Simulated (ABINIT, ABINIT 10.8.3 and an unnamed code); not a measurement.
# AgCl (Pm-3m): Bethe-Salpeter spectra with ABINIT

Aim: follow the lowest exciton of AgCl (Pm-3m) as the mesh is refined.

Main program and level: ABINIT 10.8.3 and the unnamed code; LDA and many-body steps on it, plane waves.

### Step 1. Set-up

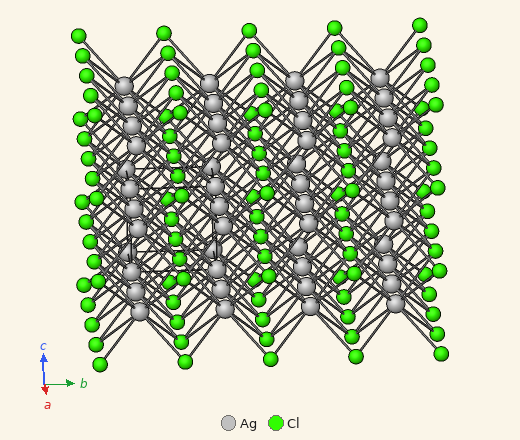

The starting structure, seen slightly off an axis (silver light grey, chlorine green). 3×3×2 cells are drawn. Some periodic images of atoms are drawn too.

As a file:

```cif
data_structure
_symmetry_space_group_name_H-M 'P 1'
_symmetry_Int_Tables_number 1
_cell_length_a 3.4340
_cell_length_b 3.4340
_cell_length_c 3.4340
_cell_angle_alpha 90.000
_cell_angle_beta 90.000
_cell_angle_gamma 90.000
_cell_volume 40.49
loop_
_atom_site_label
_atom_site_type_symbol
_atom_site_fract_x
_atom_site_fract_y
_atom_site_fract_z
_atom_site_occupancy
Ag1 Ag 0.00000 0.00000 0.00000 1
Cl2 Cl 0.50000 0.50000 0.50000 1
```

The cell and positions are those that the Materials Project relaxed with its own functionals (PBE, PBE+U or r2SCAN), kept fixed. This is not the form that AgCl usually takes at ambient conditions.

### Step 2. Empty states on the mesh, 4×4×4 mesh, 53 bands

This step: ABINIT 10.8.3; DFT, LDA, plane waves, norm-conserving pseudopotentials.

The sums over transitions need many empty states on a uniform mesh; this step solves for them.

The input, run.abi:

```
acell 3*1.0 Angstrom
rprim 
  3.433973000000 0.000000000000 0.000000000000
  0.000000000000 3.433973000000 0.000000000000
  0.000000000000 0.000000000000 3.433973000000
ntypat 2
znucl 47 17
natom 2
typat 1 2
xred 
  0.000000000000 0.000000000000 0.000000000000
  0.500000000000 0.500000000000 0.500000000000
pp_dirpath "pseudos"
pseudos "Ag.upf, Cl.upf"
ecut 39
ngkpt 4 4 4
nshiftk 1
shiftk 0 0 0
kptopt 1
chksymbreak 0
iscf -2
irdden 1
istwfk *1
nband 53
nbdbuf 4
tolwfr 1e-09
nstep 60
prtvol 0
indata_prefix "in"
outdata_prefix "out"
tmpdata_prefix "tmp"
```

On the command line:

```bash
$ OMP_NUM_THREADS=1 mpirun -n 4 abinit run.abi > log
```

Numbers of over 12 decimals in the logs are rounded to 6 here.

What it wrote:

```text
.Version 10.8.3 of ABINIT. v10.8.2 released Aug 2026.

 Symmetries : space group Pm -3 m (#221); Bravais cP (primitive cubic)
[... echo of the input left out ...]
== DATASET  1 ==================================================================
-   mpi_nproc: 4, omp_nthreads: 1 (-1 if OMP is not activated)

--- !DatasetInfo
iteration_state: {dtset: 1, }
dimensions: {natom: 2, nkpt: 10, mband: 53, nsppol: 1, nspinor: 1, nspden: 1, mpw: 3197, }
cutoff_energies: {ecut:  39.0, pawecutdg:  -1.0, }
[...]
1.35262    1.35262    1.35262    1.35289    1.35289    1.55901    1.67940    1.67940
   1.67940    1.77228    1.77228    1.77228    1.90924    1.90924    1.90924    1.92581
   1.93620    1.93620    1.93620    2.15533    2.15668
 prteigrs : prtvol=0 or 1, do not print more k-points.

== END DATASET(S) ==============================================================
================================================================================

 -outvars: echo values of variables after computation  --------
            nband          53
             nkpt          10
          spgroup         221
 [... the other variables as echoed above ...]

 Calculation completed.
```

Wall time 9.5 s (4 MPI ranks of Intel Xeon 6975P-C (Granite Rapids), shared host); peak memory 0.34 GiB.

Numbers from this step:

| Quantity | Value |
| --- | --- |
| gap | 0.2732 eV |
| k of the valence top | 0.5, 0, 0 |
| k of the conduction bottom | 0, 0, 0 |
| least direct gap | 1.787 eV |
| k points computed | 10 |
| lowest point of the top converged band, above the valence top | 45.57 eV |

On this mesh the gap is 0.273 eV.

The density comes from a self-consistent run that is not shown.

### Step 3. Screening, 4×4×4 mesh, 49 bands, screening to 119.7 eV

The RPA dielectric matrix is built and inverted for each q.

This step: RPA screening on LDA, plane waves, norm-conserving pseudopotentials.

run.abi, as its differences from that of step 2:

```diff
@@ -20,10 +20,11 @@
 chksymbreak 0
-iscf -2
-irdden 1
 istwfk *1
-nband 53
-nbdbuf 4
-tolwfr 1e-09
-nstep 60
-prtvol 0
+occopt 1
+irdwfk 1
+optdriver 3
+nband 49
+ecuteps 4.4
+inclvkb 2
+awtr 1
+symchi 1
 indata_prefix "in"
```

What it wrote:

```text
.Version 10.8.3 of ABINIT. v10.8.2 released Aug 2026.

 Symmetries : space group Pm -3 m (#221); Bravais cP (primitive cubic)
[... echo of the input left out ...]
== DATASET  1 ==================================================================
-   mpi_nproc: 4, omp_nthreads: 1 (-1 if OMP is not activated)

--- !DatasetInfo
iteration_state: {dtset: 1, }
dimensions: {natom: 2, nkpt: 10, mband: 49, nsppol: 1, nspinor: 1, nspden: 1, mpw: 3197, }
cutoff_energies: {ecut:  39.0, pawecutdg:  -1.0, }
[...]
--------------------------------------------------------------------------------
[... chi0 elements left out ...]
 For q-point:  0.000010 0.000020 0.000030
  dielectric constant =   8.3538
  dielectric constant without local fields =   8.7775

  Average fulfillment of the sum rule on Im[epsilon] for q-point    1 :     39.53  [%]
[... wings left out ...]
  q-point number  2        q = ( 0.250000, 0.000000, 0.000000) [r.l.u.]
--------------------------------------------------------------------------------
[... chi0 elements left out ...]
  Average fulfillment of the sum rule on Im[epsilon] for q-point    2 :     57.33  [%]

 [... 8 further q-points ...]
```

Wall time 6.3 s (4 MPI ranks); peak memory 0.63 GiB.

This step gave:

- ε∞ with local fields, on this mesh, along the program's q direction: 8.354
- the same without local fields: 8.777
- plasma frequency: 29.75 eV
- plane waves in the screening matrix: 123

Local fields lower ε∞ by 5 %. On a Γ-centred mesh this coarse the value itself is usually too large, while a short band sum pulls it down.

### Step 4. Self-energy, 4×4×4 mesh, 49 bands, screening to 119.7 eV

The self-energy is evaluated for the states that the input lists, and the levels follow from it, in one-shot runs by the linearised quasiparticle equation.

This step: G0W0 on LDA, plane waves, norm-conserving pseudopotentials.

run.abi, as its differences from that of step 3:

```diff
@@ -23,8 +23,17 @@
 irdwfk 1
-optdriver 3
+optdriver 4
 nband 49
+gwcalctyp 0
+ecutsigx 39
+symsigma 1
+nkptgw 2
+kptgw 
+  0.5000000000 0.0000000000 0.0000000000
+  0.0000000000 0.0000000000 0.0000000000
+bdgw 
+  12 15
+  11 16
 ecuteps 4.4
-inclvkb 2
-awtr 1
-symchi 1
+irdscr 1
+ppmodel 1
 indata_prefix "in"
```

What it wrote:

```text
.Version 10.8.3 of ABINIT. v10.8.2 released Aug 2026.

 Symmetries : space group Pm -3 m (#221); Bravais cP (primitive cubic)
[... echo of the input left out ...]
== DATASET  1 ==================================================================
-   mpi_nproc: 4, omp_nthreads: 1 (-1 if OMP is not activated)

--- !DatasetInfo
iteration_state: {dtset: 1, }
dimensions: {natom: 2, nkpt: 10, mband: 49, nsppol: 1, nspinor: 1, nspden: 1, mpw: 3197, }
cutoff_energies: {ecut:  39.0, pawecutdg:  -1.0, }
[...]
Band     E0 <VxcDFT>   SigX SigC(E0)      Z dSigC/dE  Sig(E)    E-E0       E
[...]
15  13.687 -12.371  -7.117  -4.058   0.820  -0.219 -11.390   0.980  14.667
       16  13.687 -12.371  -7.117  -4.058   0.820  -0.219 -11.390   0.980  14.667

== END DATASET(S) ==============================================================
================================================================================

 -outvars: echo values of variables after computation  --------
           etotal      0.0000000000E+00
            nband          49
             nkpt          10
          spgroup         221
 [... the other variables as echoed above ...]

 Calculation completed.
```

Run time: 3.3 s. Hardware: 4 MPI ranks; peak memory 0.67 GiB; 12 s of CPU time.

Numbers from this step:

```yaml
g0w0_gap_on_the_points_computed: 1.708 eV
starting_gap_on_the_mesh: 0.2732 eV
k_of_the_valence_top: 0.5, 0, 0
k_of_the_conduction_bottom: 0, 0, 0
least_direct_g0w0_gap_on_the_computed_points: 3.284 eV
```

The gap on the mesh goes from 0.27 eV to 1.71 eV, a correction of +1.43 eV.

The gap opens by 1.435 eV; the next steps shift the empty bands rigidly by 1.435 eV. The least direct G0W0 gap is 3.284 eV, so this shift leaves the direct transitions −0.06 eV off.

### Step 5. Excitons

Light makes an electron and a hole together. The Bethe-Salpeter equation adds their screened attraction and their exchange, in a window of bands around the gap.

This step: Bethe-Salpeter equation on LDA with a scissors shift, plane waves, norm-conserving pseudopotentials.

run.abi, as its differences from that of step 4:

```diff
@@ -23,17 +23,17 @@
 irdwfk 1
-optdriver 4
-nband 49
-gwcalctyp 0
-ecutsigx 39
-symsigma 1
-nkptgw 2
-kptgw 
-  0.5000000000 0.0000000000 0.0000000000
-  0.0000000000 0.0000000000 0.0000000000
-bdgw 
-  12 15
-  11 16
-ecuteps 4.4
+optdriver 99
+bs_calctype 1
+mbpt_sciss 1.435 eV
+bs_loband 6
+nband 16
+bs_exchange_term 1
+bs_coulomb_term 11
+bs_coupling 0
+bs_algorithm 1
+bs_freq_mesh 0 9 0.05 eV
+zcut 0.15 eV
+ecuteps 4
+ecutwfn 19.5
+inclvkb 2
 irdscr 1
-ppmodel 1
 indata_prefix "in"
```

What it wrote:

```text
.Version 10.8.3 of ABINIT. v10.8.2 released Aug 2026.

 Symmetries : space group Pm -3 m (#221); Bravais cP (primitive cubic)
[... echo of the input left out ...]
== DATASET  1 ==================================================================
-   mpi_nproc: 4, omp_nthreads: 1 (-1 if OMP is not activated)

--- !DatasetInfo
iteration_state: {dtset: 1, }
dimensions: {natom: 2, nkpt: 10, mband: 16, nsppol: 1, nspinor: 1, nspden: 1, mpw: 1141, }
cutoff_energies: {ecut:  19.5, pawecutdg:  -1.0, }
electrons: {nelect:   2.60000000E+01, charge:   0.00000000E+00, occopt:   1.00000000E+00, tsmear:   1.00000000E-02, }

 Exciton: Calculation of dielectric properties by solving the Bethe-Salpeter equation
 in frequency domain and reciprocal space on a transitions basis set.
 Based on a program developed by L. Reining, V. Olevano, F. Sottile,
 S. Albrecht, and G. Onida. Incorporated in ABINIT by M. Giantomassi.

.Using double precision arithmetic ; gwpc =  8

[... cell and pseudopotentials left out ...]
--------------------------------------------------------------------------------

 ==== K-mesh for the wavefunctions ====
 Number of points in the irreducible wedge :    10
[... list of points left out ...]
 Together with 48 symmetry operations and time-reversal symmetry
 yields    64 points in the full Brillouin Zone.

 ==== Q-mesh for the screening function ====
 Number of points in the irreducible wedge :    10
[... list of points left out ...]
 Together with 48 symmetry operations and time-reversal symmetry
 yields    64 points in the full Brillouin Zone.

 vcoul_init : cutoff-mode = AUXILIARY_FUNCTION
 q-points for optical limit:   1
     1)      0.000010    0.000020    0.000030
 setmesh: FFT mesh size selected  =    20x   20x   20
          total number of points  =         8000

 ==== Fundamental parameters for the solution of the Bethe-Salpeter equation: ====
 Algorithm: Direct diagonalization.
 Dimension of the v, W matrices,  npweps  = 93
 Cutoff for the wavefunctions,    npwwfn  = 1141
 Number of k-points in the IBZ,   nkibz   = 10
 Highest empty band included,     nband   = 16
 === Spin UP ===
 Number of resonant transitions          1536
 Lowest occupied state                   6
 Highest occupied state                  13
 Lowest unoccupied state                 14
 Highest unoccupied state                16
 Minimum frequency [eV]           Emin    =   0.00
 Maximum frequency [eV]           Emax    =   9.00
 Frequency step [eV]              dE      =   0.05
 Lorentzian broadening [eV]       eta     =   0.15
 RPA L0 with KS energies and KS wavefunctions
 Scissors operator energy [eV] =          1.44
 Local fields effects (v term) included
 Excitonic effects (W term) included
 Full W_GG' included
 W is read from an external SCR file
 Resonant-only calculation (Hermitian case)

 Calculating epsilon_Macro(q-->0,w), along the following directions:
 q = (  1.032799  0.000000  0.000000) [r.l.u.]
 q = (  0.000000  1.032799  0.000000) [r.l.u.]
 q = (  0.000000  0.000000  1.032799) [r.l.u.]
 q = (  1.032799  0.000000  0.000000) [r.l.u.]
 q = (  0.000000  1.032799  0.000000) [r.l.u.]
 q = (  0.000000  0.000000  1.032799) [r.l.u.]
 Number of electrons calculated from density =   25.9777; Expected =   26.0000
 average of density, n =  0.095063
 r_s =    1.3592
 omega_plasma =   29.7415 [eV]

. Writing resonant excitonic Hamiltonian on file out_BSR; file size=   0.02 [Gb].
 Direct diagonalization of the resonant excitonic Hamiltonian, Matrix size= 1536
. Using LAPACK sequential version.
 Excitonic eigenvalues in eV up to n=   32
   2.87792   2.87793   2.87797   3.18083   3.18086   3.18100   3.88153   3.88160
   3.88163   3.88295   3.88323   3.88371   3.92716   3.92720   3.92728   3.94008
   3.94009   3.94011   4.16022   4.16035   4.41403   4.42532   4.43075   4.46761
   4.50330   4.50359   4.52115   4.52432   4.55147   4.81966   4.82546   4.84050

 First excitonic eigenvalue=    2.88 [eV]
 Last  excitonic eigenvalue=   15.50 [eV]

 GW  direct gap       3.22  0.00 [eV]
 EXC direct gap       2.88  0.00 [eV]
 EXC binding energy   0.34  0.00 [eV]

 Excitonic eigenvalues up to the GW energy gap [eV]
  1 (  2.88  0.00)
  2 (  2.88  0.00)
  3 (  2.88  0.00)
  4 (  3.18  0.00)
  5 (  3.18  0.00)
  6 (  3.18  0.00)

 Macroscopic dielectric function:
 omega [eV] <KS_RPA_nlf>  <GW_RPA_nlf>  <BSE>
   0.0000   7.8673   0.0000   5.8605   0.0000   6.5351   0.0000
   0.0500   7.8695   0.0130   5.8610   0.0031   6.5360   0.0048
   0.1000   7.8759   0.0262   5.8626   0.0062   6.5384   0.0097
   0.1500   7.8866   0.0395   5.8652   0.0094   6.5424   0.0146
   0.2000   7.9016   0.0531   5.8688   0.0125   6.5480   0.0195
   0.2500   7.9212   0.0671   5.8735   0.0157   6.5553   0.0245
   0.3000   7.9454   0.0815   5.8792   0.0189   6.5642   0.0296
   0.3500   7.9744   0.0966   5.8860   0.0221   6.5748   0.0347
   0.4000   8.0084   0.1125   5.8939   0.0254   6.5872   0.0399
   0.4500   8.0476   0.1292   5.9028   0.0288   6.6012   0.0452

 Writing KS-RPA macroscopic dielectric function without local fields to file: out_RPA_NLF_MDF
 Writing GW-RPA macroscopic dielectric function without local fields to file: out_GW_NLF_MDF
 Writing EXC Macroscopic dielectric function to file: out_EXC_MDF

== END DATASET(S) ==============================================================
================================================================================

 -outvars: echo values of variables after computation  --------
           etotal      0.0000000000E+00
            nband          16
             nkpt          10
          spgroup         221
 [... the other variables as echoed above ...]

 Calculation completed.
```

Run time: 23 s. Hardware: 4 MPI ranks; peak memory 0.39 GiB; 92 s of CPU time.

This step gave:

| Quantity | Value |
| --- | --- |
| direct gap of the transition levels | 3.222 eV |
| transitions in the window | 1536 |
| first strong exciton (over a fiftieth of the strongest listed) | 2.878 eV |
| lowest state | 2.878 eV |
| binding of the lowest state below the direct gap | 0.3441 eV |
| Coulomb term of one mesh cell | 0.3564 eV |

The binding is 0.97 times the screened Coulomb term of one mesh cell (0.36 eV), so it is not shown settled.

The lowest state lies at 2.878 eV, 0.344 eV under the direct gap.

Lines within 3 meV are set at the lowest of them, and the highest group, which the list may cut short, is left out; lines within 3 meV are set at the lowest of them, and the highest group, which the list may cut short, is left out. Exciton lines, with heights relative to the strongest:

```
position (eV)  lines merged  oscillator strength, relative
        2.878             3                             91
        3.181             3                            0.0
        3.881             6                            100
```

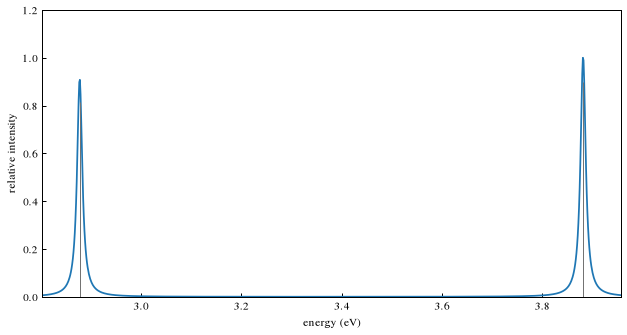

The exciton spectrum, broadened with Lorentzians of width 0.013 eV; bars mark the lines.

The ε₂ has structure finer than the step of the table below, so its rows give means over 0.5 eV, whole bins alone (the curve runs from 0 to 9 eV). Peaks (eV: height): BSE 2.90: 14.5, 3.90: 16.1, 5.70: 8.23, 6.90: 6.22, 7.80: 10.4; no electron-hole interaction 3.20: 11.0, 4.25: 15.0, 6.05: 9.37, 8.30: 12.9; Kohn-Sham, no shift 1.80: 11.1, 2.80: 14.6, 4.65: 9.36, 6.85: 13.0, 8.00: 7.78, 8.85: 5.36.

Mean over the three Cartesian directions of q; broadening 0.15 eV; transition window only. Limits: finite bands, cutoff and mesh; d shell near the gap, gap tends to lie low; no spin-orbit coupling; coarse k mesh; exciton not shown settled in the k mesh. Table of ε₂ by photon energy; means over each step:

```
photon energy (eV)     BSE  no electron-hole interaction  Kohn-Sham, no shift
               0.5  0.0513                        0.0325                0.153
               1.0   0.119                        0.0723                0.503
               1.5   0.240                         0.133                 3.67
               2.0   0.567                         0.255                 5.46
               2.5    2.98                         0.654                 4.41
               3.0    8.71                          4.98                 7.82
               3.5    4.02                          4.35                 1.81
               4.0    9.56                          5.94                 4.88
               4.5    1.91                          6.33                 7.79
               5.0    4.46                          1.95                 4.95
               5.5    7.72                          5.42                 3.28
               6.0    4.77                          7.74                 5.28
               6.5    3.76                          4.63                 6.29
               7.0    5.70                          3.31                 9.10
               7.5    5.82                          5.38                 3.10
               8.0    7.59                          7.20                 6.04
               8.5    3.49                          8.04                 3.00
```

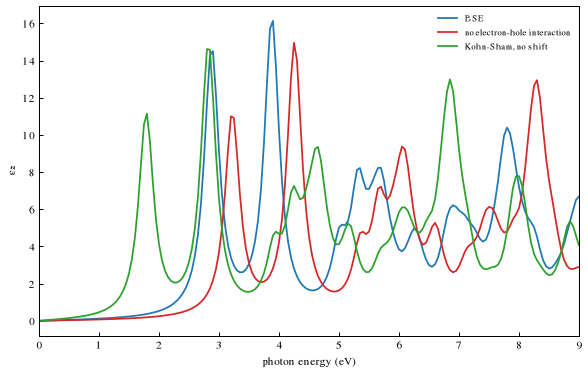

ε₂, plotted against photon energy.

(Continued in part 2 of 3.)

[Paths, hosts, dates, memory and timing lines, banners, echoed tables and standing remarks are left out of the program output.]

[Logs are printed without paths, hosts, clocks, repeated set-up lines and the standing remarks that a program may print on its own settings, such as how far it seeks lower states.]

[Runs of the session that timed out or met a known fault of the program may be left out.]

[Hosts, paths, dates, database ids (printed as entryN), source tags and the programs' standing remarks are cut or masked in the printed files.]

[G0W0 gaps are taken among the corrected bands and points alone; a level outside them can change the order at an edge.]

[Where the unnamed code stands beside ABINIT at settings called matched, ABINIT's density can come from a denser mesh and the files from another edition; pairs whose starting gaps differed by over 0.03 eV were left out, so agreement reads better than it is.]
